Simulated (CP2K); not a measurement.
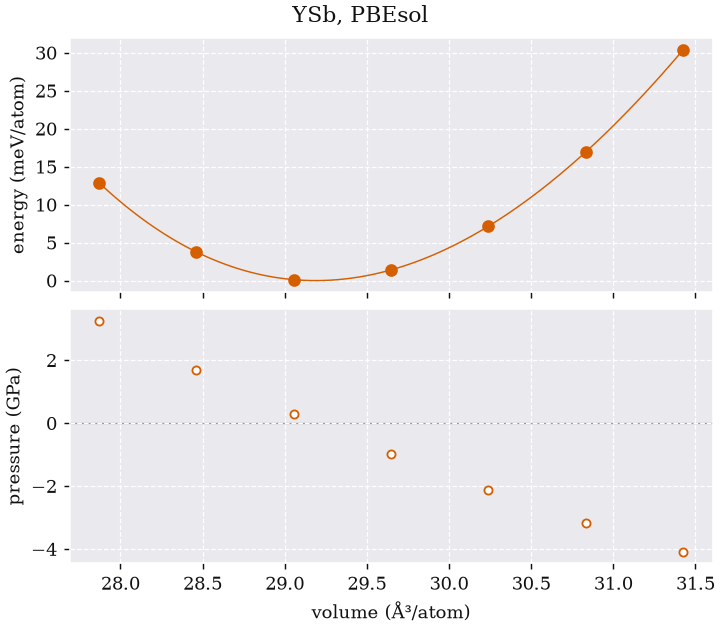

The figure shows the energy and pressure against volume for YSb, space group Fm-3m (No. 225).

Structure:
```xyz
2
Lattice="4.3770 0.0000 0.0000 2.1885 3.7906 0.0000 2.1885 1.2635 3.5738" Properties=species:S:1:pos:R:3 pbc="T T T"
Sb    0.0000    0.0000    0.0000
Y     4.3770    2.5271    1.7869
```

Method: DFT in Gaussian orbitals with a plane-wave density, no spin polarisation; energies at scaled volumes of the given cell, shape and fractions fixed, counted from the fit's minimum, third-order Birch-Murnaghan fit (CP2K 2026.2). Level: PBEsol.

k mesh 8×8×8; occupations Fermi–Dirac; smearing width 0.05 eV; potentials GTH PBE with UZH TZVP basis; density cutoff 6123 eV; program settings ngrids 4, basis sets Sb TZVP-MOLOPT-PBE-GTH-q5, basis sets Y TZVP-MOLOPT-PBE-GTH-q11, cutoff ry 450 Ry, rel cutoff ry 60 Ry.

### How stiff is the solid, and where is its volume at rest?

A third-order Birch–Murnaghan fit gives V0 = 29.19 Å³/atom, B0 = 64.2 GPa and B′ = 4.0.

### How does the pressure vary with volume?

It falls from 3.25 GPa at volume 27.87 Å³/atom to −4.09 GPa at 31.43 Å³/atom, and changes sign near 29.19 Å³/atom.

Run time: the PBEsol equation of state behind this (2 atoms in its input) took 8.4 min (wall time) on one thread of Arm Neoverse V1. The host was shared with other jobs, which can slow a run.
